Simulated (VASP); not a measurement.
Core levels calculation, with input and output: Ga4O (part 1 of 2)

The run: core levels calculation of Ga4O (Im-3m, 5 atoms in the cell). Method and program: Kohn-Sham DFT of a periodic cell, revPBE with D3, spin-orbit coupling, VASP PAW PBE potentials, soft, spin-polarised (VASP 6.6.1).

The structure was made by swapping elements on the sites of another compound; it need not be a known phase.

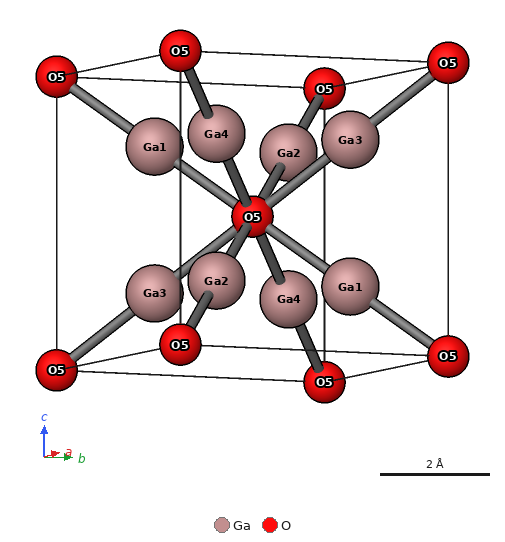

Fig. 1: The structure as given in the input (ball-and-stick view of the cell 2 times as large as that of the calculation, set on its symmetry axes, seen at an oblique angle; atoms are numbered from 1 in the order of the input). Near neighbours in the crystal (not all of them lie inside the picture): Ga has 2 O at 2.35 Å; O has 8 Ga at 2.35 Å.

**Key numbers**

- outcome: converged
- space group (tolerance 0.01 Å): Im-3m (229)
- electrons treated: 58
- free energy: −16.8154 eV
- dispersion energy: −1.3726 eV
- Fermi energy of the self-consistent step: 5.872 eV
- gap on the k-point mesh: none (metallic)
- pressure: 6.76 GPa
- largest force (length of the vector): under 0.001 eV/Å
- hardware: 1 thread of AMD EPYC (Zen 5), 64 GiB of memory available, shared host
- wall time: 2.1 min
- peak memory: 0.32 GiB

**Remarks**

Settings chosen away from the usual ones: PREC set to Normal. The cell is under a pressure of 6.8 GPa at this level, so it is not at its equilibrium volume.

**INCAR**
```
PREC     = Normal         # precision mode
ENCUT    = 400            # plane-wave cutoff, eV
EDIFF    = 1E-6           # SCF threshold, eV
ISMEAR   = -5             # smearing method
SIGMA    = 0.05           # smearing width, eV
LREAL    = False          # projectors in reciprocal space
LASPH    = True           # aspherical terms in the spheres
NELM     = 100            # most SCF steps
ALGO     = Normal         # electronic algorithm
ISIF     = 2              # what is computed and relaxed
LWAVE    = False          # write WAVECAR
LCHARG   = False          # write CHGCAR
MAGMOM   = 0.354 0.354 0 -0.354 -0.354 0 0.354 0.354 0 -0.354 -0.354 0 0 0 0 # initial moments
LORBIT   = 11             # projections on sites
LSORBIT  = True           # spin-orbit coupling
GGA_COMPAT= False        
LORBMOM  = True         
GGA      = RE             # functional
IVDW     = 11             # dispersion correction
ICORELEVEL= 1
```

**KPOINTS**
```
regular mesh
0
Gamma
  5 5 5
```

**POSCAR**
```
Ga4O
1.0
   -2.7112981600      2.7112981600      2.7112981600
    2.7112981600     -2.7112981600      2.7112981600
    2.7112981600      2.7112981600     -2.7112981600
Ga O
4 1
Direct
    0.0000000000      0.0000000000      0.5000000000
    0.5000000000      0.0000000000      0.0000000000
    0.5000000000      0.5000000000      0.5000000000
    0.0000000000      0.5000000000      0.0000000000
    0.0000000000      0.0000000000      0.0000000000
```

Command:
```bash
cat potpaw_PBE.64/Ga_d/POTCAR potpaw_PBE.64/O_s/POTCAR > POTCAR
mpirun -np 1 vasp_ncl > vasp.out
```

**OSZICAR**
```
N       E                     dE             d eps       ncg     rms          rms(c)
DAV:   1     0.565186189078E+03    0.56519E+03   -0.22378E+04  5448   0.279E+03
DAV:   2     0.865813546315E+02   -0.47860E+03   -0.46595E+03  5328   0.678E+02
DAV:   3    -0.988237673988E+01   -0.96464E+02   -0.92743E+02  6136   0.212E+02
DAV:   4    -0.168173574030E+02   -0.69350E+01   -0.67148E+01  6316   0.587E+01
DAV:   5    -0.170591399110E+02   -0.24178E+00   -0.23992E+00  6432   0.121E+01    0.210E+01
DAV:   6    -0.155430456743E+02    0.15161E+01   -0.91329E+00  6900   0.405E+01    0.204E+01
DAV:   7    -0.154396759449E+02    0.10337E+00   -0.23838E+00  6228   0.149E+01    0.100E+01
DAV:   8    -0.154489112551E+02   -0.92353E-02   -0.39104E-01  6416   0.395E+00    0.185E+00
DAV:   9    -0.154432904824E+02    0.56208E-02   -0.10720E-01  6484   0.346E+00    0.110E+00
DAV:  10    -0.154424089908E+02    0.88149E-03   -0.14323E-02  5928   0.146E+00    0.370E-01
DAV:  11    -0.154442827192E+02   -0.18737E-02   -0.18231E-02  6340   0.951E-01    0.441E-01
DAV:  12    -0.154430042396E+02    0.12785E-02   -0.43677E-03  5772   0.719E-01    0.153E-01
DAV:  13    -0.154427793676E+02    0.22487E-03   -0.11374E-03  7056   0.212E-01    0.463E-02
DAV:  14    -0.154428774812E+02   -0.98114E-04   -0.15774E-04  6256   0.133E-01    0.625E-02
DAV:  15    -0.154427965417E+02    0.80940E-04   -0.83088E-05  6604   0.482E-02    0.167E-02
DAV:  16    -0.154427908277E+02    0.57140E-05   -0.20980E-05  5252   0.297E-02    0.181E-02
DAV:  17    -0.154427879211E+02    0.29066E-05   -0.20187E-05  4108   0.143E-02    0.176E-02
DAV:  18    -0.154427792350E+02    0.86861E-05   -0.49400E-05  4852   0.170E-02    0.142E-02
DAV:  19    -0.154427785652E+02    0.66980E-06   -0.75562E-06  4444   0.111E-02
   1 F= -.16815361E+02 E0= -.16815361E+02  d E =0.000000E+00  mag=    -0.0008    -0.0008     0.0000
```

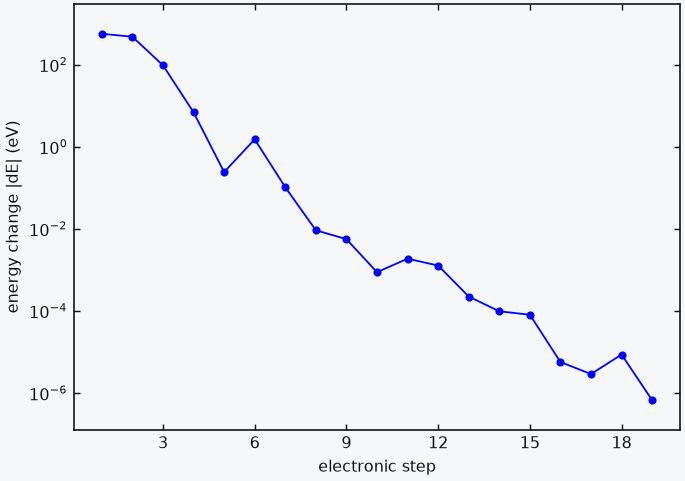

Fig. 2: Convergence of the self-consistent field: energy change |dE| against the electronic step. It takes 19 electronic steps. The density is held fixed in the first few steps, and dE rises again when its update begins.

**Parts of OUTCAR**
```
PREC = Normal
   ENCUT = 400
   EDIFF = 1E-6
   ISMEAR = -5
   LREAL = False
   LASPH = True
   NELM = 100
   ISIF = 2
   LORBIT = 11
   LSORBIT = True
   GGA = RE
   IVDW = 11
 IVDW          = 11
 VDW_S6        =  1.00000000  s6, scaling of the dipole-dipole dispersion
 VDW_S8        =  1.00999999  s8, scaling of the dipole-quadrupole dispersion
 VDW_RADIUS    = 50.20216178  two-body interaction cutoff (in Angstroms)
 VDW_CNRADIUS  = 21.16708996  CN, coordination number cutoff (in Angstroms)

 ion  position               nearest neighbor table
   1  0.000  0.000  0.500-   5 2.35   5 2.35   4 2.71   2 2.71   3 2.71   4 2.71   2 2.71   3 2.71

   2  0.500  0.000  0.000-   5 2.35   5 2.35   4 2.71   1 2.71   3 2.71   3 2.71   1 2.71   4 2.71

   3  0.500  0.500  0.500-   5 2.35   5 2.35   4 2.71   1 2.71   2 2.71   4 2.71   1 2.71   2 2.71

   4  0.000  0.500  0.000-   5 2.35   5 2.35   3 2.71   1 2.71   2 2.71   1 2.71   3 2.71   2 2.71

   5  0.000  0.000  0.000-   1 2.35   2 2.35   3 2.35   4 2.35   1 2.35   4 2.35   2 2.35   3 2.35

  LATTYP: Found a body centered cubic cell.
 ALAT       =     5.4225963200

  Lattice vectors:

 A1 = (  -2.7112981600,   2.7112981600,   2.7112981600)
 A2 = (   2.7112981600,  -2.7112981600,   2.7112981600)
 A3 = (   2.7112981600,   2.7112981600,  -2.7112981600)

Analysis of symmetry for initial positions (statically):
=====================================================================
 Subroutine PRICEL returns:
 Original cell was already a primitive cell.

 Routine SETGRP: Setting up the symmetry group for a
 body centered cubic supercell.

 Subroutine GETGRP returns: Found 48 space group operations
 (whereof 48 operations were pure point group operations)
 out of a pool of 48 trial point group operations.

The static configuration has the point symmetry O_h .

Analysis of symmetry for dynamics (positions and initial velocities):
=====================================================================
 Subroutine PRICEL returns:
 Original cell was already a primitive cell.

 Routine SETGRP: Setting up the symmetry group for a
 body centered cubic supercell.

 Subroutine GETGRP returns: Found 48 space group operations
 (whereof 48 operations were pure point group operations)
 out of a pool of 48 trial point group operations.

The dynamic configuration has the point symmetry O_h .

Analysis of structural, dynamic, and magnetic symmetry:
=====================================================================
 Subroutine PRICEL returns:
 Original cell was already a primitive cell.

 Routine SETGRP: Setting up the symmetry group for a
 body centered cubic supercell.

 Subroutine GETGRP returns: Found  4 space group operations
 (whereof  4 operations were pure point group operations)
 out of a pool of 48 trial point group operations.

The overall configuration has the point symmetry C_2h.

 Subroutine INISYM returns: Found  4 space group operations
 (whereof  4 operations are pure point group operations),
 and found     1 'primitive' translations

----------------------------------------------------------------------------------------

                                     Primitive cell

  volume of cell :      79.7245

  direct lattice vectors                    reciprocal lattice vectors
    -2.711298160  2.711298160  2.711298160     0.000000000  0.184413506  0.184413506
     2.711298160 -2.711298160  2.711298160     0.184413506  0.000000000  0.184413506
     2.711298160  2.711298160 -2.711298160     0.184413506  0.184413506  0.000000000

  length of vectors
     4.696106168  4.696106168  4.696106168     0.260800082  0.260800082  0.260800082

  position of ions in fractional coordinates (direct lattice)
     0.000000000  0.000000000  0.500000000
     0.500000000  0.000000000  0.000000000
     0.500000000  0.500000000  0.500000000
     0.000000000  0.500000000  0.000000000
     0.000000000  0.000000000  0.000000000

  ion indices of the primitive-cell ions
   primitive index   ion index
                 1           1
                 2           2
                 3           3
                 4           4
                 5           5

----------------------------------------------------------------------------------------

 KPOINTS: regular mesh

Automatic generation of k-mesh.
 Grid dimensions read from file:
 generate k-points for:    5    5    5

 Generating k-lattice:

  Cartesian coordinates                     Fractional coordinates (reciprocal lattice)
     0.000000000  0.036882701  0.036882701     0.200000000  0.000000000  0.000000000
     0.036882701  0.000000000  0.036882701     0.000000000  0.200000000  0.000000000
     0.036882701  0.036882701  0.000000000     0.000000000  0.000000000  0.200000000

  Length of vectors
     0.052160016  0.052160016  0.052160016

  Shift w.r.t. Gamma in fractional coordinates (k-lattice)
     0.000000000  0.000000000  0.000000000

 TETIRR: Found    318 inequivalent tetrahedra from      750

 Subroutine IBZKPT returns following result:
 ===========================================

 Found     39 irreducible k-points:

 Following reciprocal coordinates:
            Coordinates               Weight
  0.000000  0.000000  0.000000      1.000000
  0.200000  0.000000  0.000000      4.000000
  0.000000  0.200000  0.000000      4.000000
  0.000000  0.000000  0.200000      2.000000
  0.200000 -0.200000  0.000000      2.000000
  0.400000  0.000000  0.000000      4.000000
  0.000000  0.400000  0.000000      4.000000
  0.000000  0.000000  0.400000      2.000000
  0.400000 -0.400000  0.000000      2.000000
  0.200000  0.200000  0.000000      4.000000
  0.000000  0.200000  0.200000      4.000000
  0.200000  0.000000  0.200000      4.000000
  0.400000  0.000000 -0.200000      2.000000
  0.400000 -0.200000  0.000000      4.000000
  0.000000  0.400000 -0.200000      2.000000
 -0.200000  0.400000 -0.200000      4.000000
  0.400000  0.200000 -0.000000      4.000000
  0.000000  0.400000  0.200000      4.000000
  0.200000 -0.000000  0.400000      2.000000
 -0.400000  0.000000 -0.400000      4.000000
 -0.400000 -0.400000 -0.200000      4.000000
  0.200000  0.400000  0.400000      4.000000
 -0.000000  0.200000  0.400000      2.000000
  0.200000  0.200000  0.200000      4.000000
 [... further k-points ...]
   k-points           NKPTS =     39   k-points in BZ     NKDIM =     39   number of bands    NBANDS=     68
   number of dos      NEDOS =    301   number of ions     NIONS =      5
   total plane-waves  NPLWV =  13824
   dimension x,y,z NGX =    24 NGY =   24 NGZ =   24
   dimension x,y,z NGXF=    48 NGYF=   48 NGZF=   48
   ions per type =               4   1
   NGX,Y,Z   is equivalent  to a cutoff of   8.50,  8.50,  8.50 a.u.
   NGXF,Y,Z  is equivalent  to a cutoff of  16.99, 16.99, 16.99 a.u.
 SYSTEM =  unknown system
   PREC   = normal    normal or accurate (medium, high low for compatibility)
   ISTART =      0    job   : 0-new  1-cont  2-samecut
   ICHARG =      2    charge: 1-file 2-atom 10-const
   ISPIN  =      1    spin polarized calculation?
   LNONCOLLINEAR =      T non collinear calculations
   LSORBIT =      T    spin-orbit coupling
   LASPH  =      T    aspherical Exc in radial PAW
   ENCUT  =  400.0 eV  29.40 Ry    5.42 a.u.   7.66  7.66  7.66*2*pi/ulx,y,z
   NELM   =    100;   NELMIN=  2; NELMDL= -5     # of ELM steps
   EDIFF  = 0.1E-05   stopping-criterion for ELM
   LREAL  =      F    real-space projection
   EDIFFG = 0.1E-04   stopping-criterion for IOM
   NSW    =      0    number of steps for IOM
   IBRION =     -1    ionic relax: 0-MD 1-quasi-New 2-CG
   NFREE  =      0    steps in history (QN), initial steepest desc. (CG)
   ISIF   =      2    stress and relaxation
   ISYM   =      2    0-nonsym 1-usesym 2-fastsym
   POTIM  = 0.5000    time-step for ionic-motion
   TEBEG  =    0.0;   TEEND  =   0.0 temperature during run
   PSTRESS=    0.0 pullay stress
   NELECT =      58.0000    total number of electrons
   NUPDOWN=      -1.0000    fix difference up-down
   EMIN   =  10.00;   EMAX   =-10.00  energy-range for DOS
   EFERMI =   0.00;   METHOD = LEGACY
   ISMEAR =    -5;   SIGMA  =   0.05  broadening in eV -4-tet -1-fermi 0-gaus
   EFERMI_NEDOS =   21; number of points for ismear=-14 and -15
   IALGO  =     38    algorithm
   IMIX   =      4    mixing-type and parameters
     AMIX     =   0.40;   BMIX     =  1.00
     AMIX_MAG =   1.60;   BMIX_MAG =  1.00
  volume/ion in A,a.u.               =      15.94       107.60
  Fermi-wavevector in a.u.,A,eV,Ry     =   1.472381  2.782397 29.496151  2.167906
  Thomas-Fermi vector in A             =   2.587403
   LORBIT       =     11    0 simple, 1 ext, 2 COOP (PROOUT), +10 PAW based schemes
   GGA     = RE    functional components
   LHFCALC =     F    Hartree Fock is set to
   AEXX    =    0.0000 exact exchange contribution
   IVDW    =    11    specifies the selected vdW correction
   LEPSILON=     F    determine dielectric tensor
   LRPA    =     F    only Hartree local field effects (RPA)
 Fermi weights with tetrahedron method with Bloechl corrections
  energy-cutoff  :      400.00
  volume of cell :       79.72
 maximum number of plane-waves:      2962
   NGX = 15   NGY = 15   NGZ = 15

 number of electron      57.9999805 magnetization       0.0054581      0.0054581     -0.0000000

 number of electron      57.9999805 magnetization       0.0006265      0.0006265      0.0000000

 number of electron      57.9999805 magnetization      -0.0008705     -0.0008705      0.0000000

 Free energy of the ion-electron system (eV)
  ---------------------------------------------------
  ext. energy  EPLUGINS =         0.00000000
  ---------------------------------------------------
  free energy    TOTEN  =       -15.44277857 eV

  energy without entropy =      -15.44277857  energy(sigma->0) =      -15.44277857

 the core state eigenenergies are
   1-  1s -10218.5782  2s  -1251.9600  2p  -1088.4273  3s   -138.0000  3p    -88.7350

   2-  1s -10218.5877  2s  -1251.9686  2p  -1088.4359  3s   -138.0096  3p    -88.7447

   3-  1s -10218.5782  2s  -1251.9600  2p  -1088.4273  3s   -138.0000  3p    -88.7350

   4-  1s -10218.5877  2s  -1251.9686  2p  -1088.4359  3s   -138.0096  3p    -88.7447

   5-  1s   -500.8924

 E-fermi :   5.8721     XC(G=0): -11.0877     alpha+bet :-12.0161

 val. band max:        5.6365540396   @ k =  -0.4000   0.0000  -0.4000
 cond. band min:       5.0497447423   @ k =   0.0000   0.0000   0.0000
 fundamental gap:     -0.5868092973
 Fermi energy:         5.8721006055

 k-point     1 :       0.0000    0.0000    0.0000
  band No.  band energies     occupation
      1     -13.5189      1.00000
      2     -13.5183      1.00000
      3      -9.4945      1.00000
      4      -9.4944      1.00000
      5      -9.4924      1.00000
      6      -9.4924      1.00000
      7      -9.3957      1.00000
      8      -9.3957      1.00000
      9      -9.3702      1.00000
     10      -9.3702      1.00000
     11      -9.3691      1.00000
     12      -9.3690      1.00000
     13      -9.3655      1.00000
     14      -9.3654      1.00000
     15      -9.3621      1.00000
     16      -9.3620      1.00000
     17      -9.1811      1.00000
     18      -9.1810      1.00000
     19      -8.9263      1.00000
     20      -8.9263      1.00000
     21      -8.9251      1.00000
     22      -8.9250      1.00000
     23      -8.9080      1.00000
     24      -8.9080      1.00000
     25      -8.8849      1.00000
     26      -8.8849      1.00000
     27      -8.8837      1.00000
     28      -8.8837      1.00000
     29      -8.8569      1.00000
     30      -8.8568      1.00000
     31      -8.8546      1.00000
     32      -8.8546      1.00000
     33      -8.7952      1.00000
     34      -8.7952      1.00000
     35      -8.6797      1.00000
     36      -8.6797      1.00000
     37      -8.6479      1.00000
     38      -8.6479      1.00000
     39      -8.6450      1.00000
     40      -8.6449      1.00000
     41      -8.6084      1.00000
     42      -8.6084      1.00000
     43      -3.4204      1.00000
     44      -3.4201      1.00000
     45       0.0344      1.00000
     46       0.0349      1.00000
     47       0.0402      1.00000
     48       0.0403      1.00000
     49       0.0461      1.00000
     50       0.0462      1.00000
     51       3.9670      1.00000
     52       3.9673      1.00000
     53       3.9689      1.00000
     54       3.9691      1.00000
     55       3.9719      1.00000
     56       3.9721      1.00000
     57       4.9513      1.00000
     58       4.9514      1.00000
     59       5.0451      1.18247
     60       5.0451      1.18186
     61       5.0497      0.28927
     62       5.0501      0.28904
     63       9.0950      0.00000
     64       9.0953      0.00000
     65       9.0993      0.00000
     66       9.0993      0.00000
     67       9.1346      0.00000
     68       9.1347      0.00000
```
